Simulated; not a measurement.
## GW calculation, with input and output: SiC

System: SiC (2 atoms in the cell).
Method: DFT, HSE06, plane waves, PAW, no spin polarisation (unnamed code).

The structure derives from a Materials Project entry. Some settings of this run were made unusual or wrong on purpose. The geometry comes from this level: r2SCAN. Figures and captions count atoms from 1; the log counts them from 0 in places.

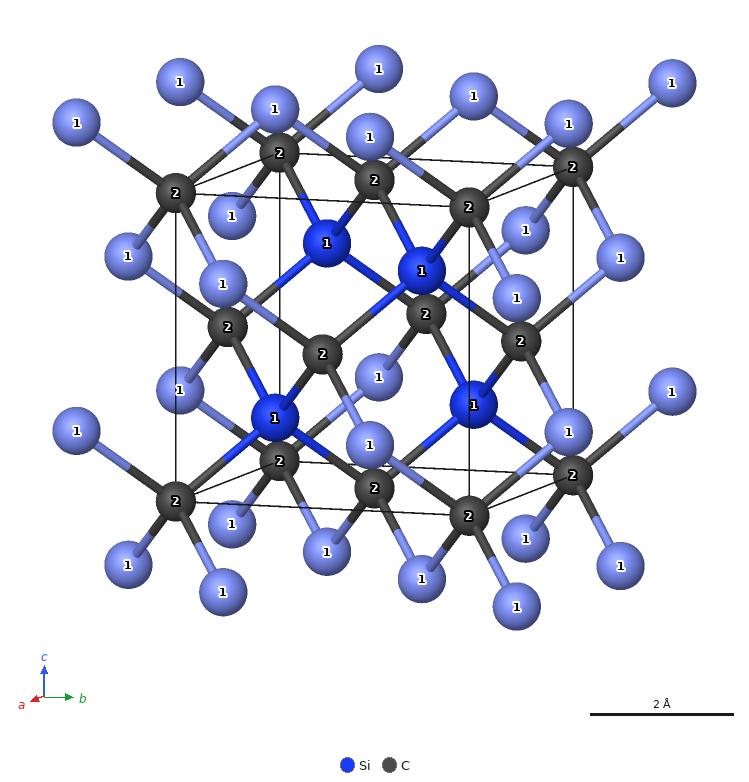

The input geometry (ball-and-stick view of the cell 4 times as large as that of the calculation, set on its symmetry axes, seen slightly off an axis; neighbours outside the cell are drawn fainter; atoms are numbered from 1 in the order of the input).

Input
```yaml
crystal:
  lattice:
    - [0.0, 2.1780497564, 2.1780497564]
    - [2.1780497564, 0.0, 2.1780497564]
    - [2.1780497564, 2.1780497564, 0.0]
  atoms:
    - { symbol: Si, position: [0.25, 0.25, 0.25] }
    - { symbol: C, position: [0.0, 0.0, 0.0] }
kpoints:
  mp_grid: { grid: [4, 4, 4] }
hamiltonian:
  xc: hse06
scf:
  occupations: { method: fixed }
gw:
  n_empty_bands: 30
  ecut_chi: 10
  qp_bands: [v1, c1]
  qp_kpoints: band_edges
  screening: { model: contour_deformation }
```

Hardware: 4 threads of Arm Neoverse N1, 16 GiB of memory available, shared host.

Launched with:
```bash
dft run input.yaml --threads 4 --pin off --max-ram 4608MiB --backend cpu --events-out ev --progress --plain --runs-dir out
```

The program's output
```
exact exchange: scf.exx.singularity resolves to wigner_seitz, which cuts the screened interaction at the faces of the exchange supercell's Wigner-Seitz cell, so that each pair interacts once, at the shortest of its separations (the periodic images that this leaves out come, for a point-like exchange hole, to about 0.001 eV on a filled level). The cut falls within the interaction's reach, and what an exchange supercell this small leaves in the energy, the band gaps and, where it is computed, the pressure is not bounded here. The exchange supercell (the smallest cell that an SCF of this deck is solved on times the 4×4×4 mesh of the exchange sum) has its nearest image at L = 12.32 Å, 2.56 times the interaction's range 1/ω = 4.81 Å. A denser mesh of the exchange sum (kpoints.mp_grid; where a k-mesh is refused, the cell repeated along its short axes), shrinks what is left. The k-mesh (kpoints.mp_grid) can leave an error of its own, as it does under a semilocal functional: two runs of this structure under PBE, one on that k-mesh and one on a denser one or on the cell repeated (per cell), show about how large it is in the energy; in a metal the hybrid's can be larger than they show. Converge the k-mesh under the hybrid itself. See scf.exx.q_mesh
Engine: dft, aarch64-unknown-linux-gnu
Pseudopotentials: kind: paw
Pseudopotential: Si, paw, valence charge 4, recommended cutoff 420 eV (normal), Si.paw
Pseudopotential: C, paw, valence charge 4, recommended cutoff 420 eV (normal), C.paw
Functional definition: HSE06
  parameter a = 0.25
  parameter omega = 0.11/bohr
  exchange = pbe_x - a*pbe_x_sr(omega) + a*exact_x_sr(omega)
  correlation = pbe_c
davidson cushion auto → on  (no smearing: the cushion is to keep the highest requested band from converging to the state above it; pin scf.eigensolver.cushion to override)
Crystal: 2 atoms, lattice volume = 20.665 Å³
Basis set: ecut = 420 eV, 411 PW (Γ)
Bands: 8, of which v1, the nominal top of the filled ones, is band 4 counted from 1 (3 counted from 0)
Symmetry: 24 space group operations
Space group: F-43m (ITA 216), of the structure as read, at distance tolerance 2.7e-5 Å
k-points: 8 of 64 (time reversal used)
Non-local potential: Si, projectors of the file, l = 0: 2, l = 1: 2, l = 2: 2
Non-local potential: C, projectors of the file, l = 0: 2, l = 1: 2, l = 2: 1
PAW form: soft (Blöchl's): semilocal exchange-correlation on the pseudo side does not see the compensation charge
PAW frozen core: Si, regenerated for the run's functional, and the local potential with it (the file was generated under x = pbe(κ = 0.804, μ = 0.2195149727645171), c = pbe(β = 0.06672455060314922))
PAW frozen core: C, regenerated for the run's functional, and the local potential with it (the file was generated under x = pbe(κ = 0.804, μ = 0.2195149727645171), c = pbe(β = 0.06672455060314922))
PAW one-centre angular grid: Si, 110 points (default); XC on 64 Gauss nodes
PAW one-centre angular grid: C, 110 points (default); XC on 64 Gauss nodes
Initial density: superposition of atomic densities (neutral atoms: chi_scale 0, normalization atom), corrected by the library's trained network
Initial wavefunctions: pseudopotential atomic-orbital guess
Functional: x = pbe(κ = 0.804, μ = 0.2195149727645171), c = pbe(β = 0.06672455060314922), warm-up for x = pbe(κ = 0.804, μ = 0.2195149727645171) + 0.25 (exact − pbe) at short range (hse, ω = 0.20786987370883472 Å⁻¹), c = pbe(β = 0.06672455060314922); HSE06 as pw.x's `hse` composes it (authors' and Libxc's form: `xc: wpbeh`)
SCF iter   1: F=—  HF=-887.026738 eV  |F-HF|=—  |Δ(HF+E_count)|=         —  Δρ=2.46e-3  dr2=1.41e-3  ethr=1.77e-3  ⟨swp⟩=6.0  Hψ=330  notcnv=0
preconditioner: auto → none  [insulator: Δε(μ)=1.334 eV  Ē_g=13.983 eV  n_scr=0 (ndim 8)  ℏωp=23.1 eV  f_vac=0.000]
iter 2 solved again at ethr=1.02e-6 eV; its pass at ethr=1.76e-5 eV (dr2=8.18e-5 eV) is discarded
SCF iter   2: F=-887.026526 eV  HF=-887.026503 eV  |F-HF|=2.28e-5  |Δ(HF+E_count)|=   2.35e-4  Δρ=8.73e-4  dr2=8.30e-5  ethr=1.02e-6  ⟨swp⟩=2.2  Hψ=353  notcnv=0
SCF 1 stopped early in 2 iterations: F = -887.026526 eV  dr2 = 8.30e-5
  greatest PAW one-centre occupation: 0.640 electrons in one spin orbital (limit 2), on the C atom at site 1 (counted from 0), in its partial waves of l = 0
Initial density: handed on by an earlier stage of this run
Initial wavefunctions: those handed on with the density
Functional: x = pbe(κ = 0.804, μ = 0.2195149727645171) + 0.25 (exact − pbe) at short range (hse, ω = 0.20786987370883472 Å⁻¹), c = pbe(β = 0.06672455060314922); HSE06 as pw.x's `hse` composes it (authors' and Libxc's form: `xc: wpbeh`)
Exchange kernel: α = 0.2500, screened, ω = 0.2079 Å⁻¹, Wigner–Seitz truncation, v(0) = 959.5579 eV·Å³, q-mesh 4×4×4, nearest image of the exchange supercell L = 12.32 Å, pair-density grid 12×12×12, without the augmentation charges, whose exchange is taken in its separable form by FFT convolution over the k-point mesh (sized by the pseudopotential files, 18×18×18 at the most), smooth part of the exact exchange by density-matrix convolution
Frozen-core exchange: fock
SCF iter   1: F=—  HF=-887.675298 eV  |F-HF|=—  |Δ(HF+E_count)|=         —  Δρ=6.08e-3  dr2=4.20e-3  ethr=1.04e-5  ⟨swp⟩=5.6  Hψ=317  notcnv=0
preconditioner: auto → none  [insulator: Δε(μ)=2.196 eV  Ē_g=15.922 eV  n_scr=0 (ndim 8)  ℏωp=23.1 eV  f_vac=0.000]
SCF iter   2: F=—  HF=-887.673780 eV  |F-HF|=—  |Δ(HF+E_count)|=   1.52e-3  Δρ=2.78e-3  dr2=9.27e-4  ethr=1.04e-5  ⟨swp⟩=3.0  Hψ=177  notcnv=0
SCF iter   3: F=—  HF=-887.675398 eV  |F-HF|=—  |Δ(HF+E_count)|=   1.62e-3  Δρ=4.81e-4  dr2=4.04e-5  ethr=9.46e-6  ⟨swp⟩=2.5  Hψ=165  notcnv=0
SCF iter   4: F=—  HF=-887.675389 eV  |F-HF|=—  |Δ(HF+E_count)|=   9.06e-6  Δρ=1.27e-4  dr2=4.37e-6  ethr=4.07e-7  ⟨swp⟩=3.0  Hψ=189  notcnv=0
SCF iter   5: F=-887.675401 eV  HF=-887.675401 eV  |F-HF|=3.25e-7  |Δ(HF+E_count)|=   1.21e-5  Δρ=7.20e-5  dr2=7.89e-7  ethr=3.75e-8  ⟨swp⟩=3.0  Hψ=191  notcnv=0
SCF 2 stopped early in 5 iterations: F = -887.675401 eV  dr2 = 7.89e-7
  greatest PAW one-centre occupation: 0.641 electrons in one spin orbital (limit 2), on the C atom at site 1 (counted from 0), in its partial waves of l = 0
hybrid outer 1: dexx = +2.337e-3 eV, tail = 3.63e-6 eV
Exchange kernel: α = 0.2500, screened, ω = 0.2079 Å⁻¹, Wigner–Seitz truncation, v(0) = 959.5579 eV·Å³, q-mesh 4×4×4, nearest image of the exchange supercell L = 12.32 Å, pair-density grid 12×12×12, without the augmentation charges, whose exchange is taken in its separable form by FFT convolution over the k-point mesh (sized by the pseudopotential files, 18×18×18 at the most), smooth part of the exact exchange by density-matrix convolution
Frozen-core exchange: fock
SCF iter   1: F=—  HF=-887.675391 eV  |F-HF|=—  |Δ(HF+E_count)|=         —  Δρ=1.81e-5  dr2=3.79e-8  ethr=2.27e-7  ⟨swp⟩=2.1  Hψ=161  notcnv=0
preconditioner: auto → none  [insulator: Δε(μ)=2.227 eV  Ē_g=15.927 eV  n_scr=0 (ndim 8)  ℏωp=23.1 eV  f_vac=0.000]
iter 2 solved again at ethr=2.94e-11 eV; its pass at ethr=4.35e-10 eV (dr2=2.35e-9 eV) is discarded
SCF iter   2: F=-887.675391 eV  HF=-887.675391 eV  |F-HF|=1.67e-9  |Δ(HF+E_count)|=   7.78e-9  Δρ=6.58e-6  dr2=5.94e-9  ethr=2.94e-11  ⟨swp⟩=2.0  Hψ=396  notcnv=0
SCF 3 converged in 2 iterations: F = -887.675391 eV  dr2 = 5.94e-9
```

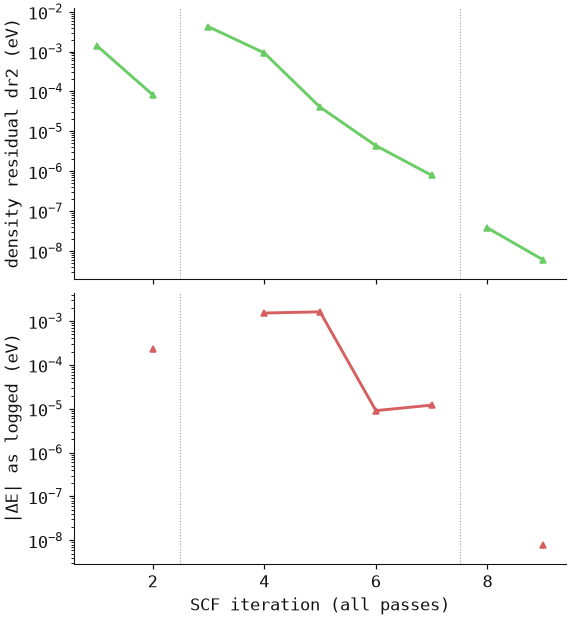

Convergence of the self-consistent field: density residual dr2 and size of the energy change against the SCF iteration. The run starts with a semilocal functional; after that each stretch between dotted lines is one SCF of the hybrid functional between two exact rebuilds of the exchange operator by the outer loop. Early passes are stopped at a loose threshold. The passes take 2, 5 and 2 iterations.

```
hybrid outer 2: dexx = +2.886e-8 eV, tail = 1.29e-8 eV, Δε = 1.11e-3 eV (about 8.83e-5 eV left of the loop's levels)
NSCF: frozen V_eff on 8 k-points
Exchange-term sweep: 0 of 8 (spin, k) points
Exchange-term sweep: 1 of 8 (spin, k) points
Exchange-term sweep: 2 of 8 (spin, k) points
Exchange-term sweep: 3 of 8 (spin, k) points
Exchange-term sweep: 4 of 8 (spin, k) points
Exchange-term sweep: 5 of 8 (spin, k) points
Exchange-term sweep: 6 of 8 (spin, k) points
Exchange-term sweep: 7 of 8 (spin, k) points
Exchange-term sweep: 8 of 8 (spin, k) points
G₀W₀ screening: q 1/8
G₀W₀ screening: q 2/8 (q-point 5)
G₀W₀ screening: q 3/8 (q-point 6)
G₀W₀ screening: q 4/8 (q-point 2)
G₀W₀ screening: q 5/8 (q-point 4)
G₀W₀ screening: q 6/8 (q-point 8)
G₀W₀ screening: q 7/8 (q-point 3)
G₀W₀ screening: q 8/8 (q-point 7)
G₀W₀ self-energy: k 1/5
G₀W₀ self-energy: k 2/5
G₀W₀ self-energy: k 3/5
G₀W₀ self-energy: k 4/5
G₀W₀ self-energy: k 5/5
NSCF: frozen V_eff on 1 k-points
hybrid SCF converged: 2 outer / 7 inner (+2 warm-up), last move |dexx| = 2.89e-8 eV, tail = 1.29e-8 eV
Stability not checked: this state was not tested for a lower state beside it, because the functional holds exact exchange (a hybrid, or Hartree-Fock), whose exchange loop this test does not read (fock_operator; see scf.lower_state_search)
Free energy (F): -887.675391 eV
Frozen-core exchange: fock
Harris-Foulkes:  -887.675391 eV  (|F-HF|=1.67e-9)
Internal energy: -887.675391 eV  (E = F + TS)
E sigma→0 (E₀):  -887.675391 eV
Fermi energy:    8.917561 eV
--- Per-component energies (eV) ---
  E_band       = 19.613215
  E_kinetic    = 136.317148
  E_local      = -103.742027  (includes V_loc(G=0)·N_el)
  E_nonlocal   = 50.449550
  E_hartree    = 32.444586
  E_xc         = -85.743683
  E_vxc        = -88.384963  (∫ρ·V_xc dr)
  E_exx        = -15.242431  (= α·E_x^exact, valence–valence)
  E_paw        = -617.174188  (= ΣΔE_a)
  E_vpaw       = -9.430435  (= ΣTr[D̂ρ^β])
  E_aug_tail   = 0.000014  (compensation charges beyond the density's cutoff)
  E_ewald      = -284.908026
  E_core_change = -0.076335  (= ΣΔE_core)
  E_smearing   = -0.000000  (= −TS)
  E_closure    = 0.000000  (closes the sum)
  Σ components = -887.675391   (vs F -887.675391, Δ=-1.14e-13)
--- Band table (eV; the first three rows and the last of 8) ---
  k-point 0: bands = ["-8.0636", "8.9176", "8.9176", "8.9176", "16.4803", "17.5099"]
  k-point 1: bands = ["-6.7622", "4.2264", "8.2579", "8.2579", "16.1517", "18.1513"]
  k-point 2: bands = ["-4.2022", "-0.4343", "7.7599", "7.7599", "15.5712", "17.3839"]
  k-point 7: bands = ["-2.3922", "1.2437", "3.4760", "3.8661", "15.2379", "19.8175"]
  guard bands above this table: 2 of the run's 8 bands. The solve was not asked for them (output.publish_guard_bands: true or output.eigenvalues: true publishes all)
--- G₀W₀: contour deformation, 6 samples at zero and on the imaginary axis and 1 off it, 64 q-points, 30 empty bands' worth ---
  eigenvalues of the whole cell's RPA ε∞ on this k-mesh (on a slab, of 1 + 4πα/V) = 7.5047, 7.5047, 7.5047; static W/v taken at q = 0 is 0.133250
  bands read: the sum over 34 bands ends inside a degenerate multiplet in 3 slots, whose members it reads at an even weight; the widest, k=0: bands 33 to 35 (counted from 1) at 2/3 each
  gw.qp_kpoints: band_edges: 5 of 8 stored k-points solved, in 1 pass; an edge of the gap read off the rows below is read off those points alone
    valence top: of the k-points left out ik 5 came nearest to being solved in a further pass, in band 4 (counted from 1, as in the quasiparticle table): it holds the edge there only if its correction is more favourable than any solved in that band by at least 1.288 eV; those differ by 0.126 eV
    conduction bottom: of the k-points left out ik 3 came nearest to being solved in a further pass, in band 5 (counted from 1, as in the quasiparticle table): it holds the edge there only if its correction is more favourable than any solved in that band by at least 2.887 eV; those differ by 0.286 eV
    ik  band        ε_KS         Σx   Σc(E_QP)       V_xc       Z   E_QP_lin       E_QP  E_QP is
     0     4      8.9176   -18.5960     2.8462   -16.3232  0.8533     9.4893     9.4910  root
     0     5     16.4803    -9.1568    -4.2801   -14.4504  0.8433    17.5017    17.4938  root
     1     4      8.2579   -18.6674     2.9434   -16.2656  0.8507     8.7980     8.7996  root
     1     5     16.1517    -8.4963    -4.0489   -13.5571  0.8491    17.1705    17.1636  root
     2     4      7.7599   -18.8405     3.0628   -16.2984  0.8483     8.2790     8.2806  root
     2     5     15.5712    -8.7867    -3.9613   -13.7454  0.8518    16.5748    16.5686  root
     4     4      6.3864   -18.6770     3.2933   -15.8534  0.8409     6.8547     6.8561  root
     4     5     13.6706    -6.7744    -3.7408   -11.3472  0.8542    14.5066    14.5026  root
     6     4      5.4129   -18.7714     3.5235   -15.6956  0.8344     5.8591     5.8606  root
     6     5     11.1439    -6.7463    -3.4469   -10.9209  0.8581    11.8742    11.8716  root
```

Outcome

| quantity | value |
| --- | --- |
| outcome | converged |
| space group (tolerance 0.01 Å) | F-43m (216) |
| electrons treated | 8 |
| free energy | −887.6754 eV |
| Fermi energy | 8.918 eV |
| gap on the k-point mesh | 2.23 eV |
| quasiparticle gap on the mesh | 2.38 eV |
| wall time | 5.2 s (CPU time 15 s) |
| peak memory | 0.37 GiB |

Some settings of this run were drawn to be unusual or wrong. It converged; results that depend on the unusual settings are not reference values. The GW levels are not extrapolated in basis or mesh.
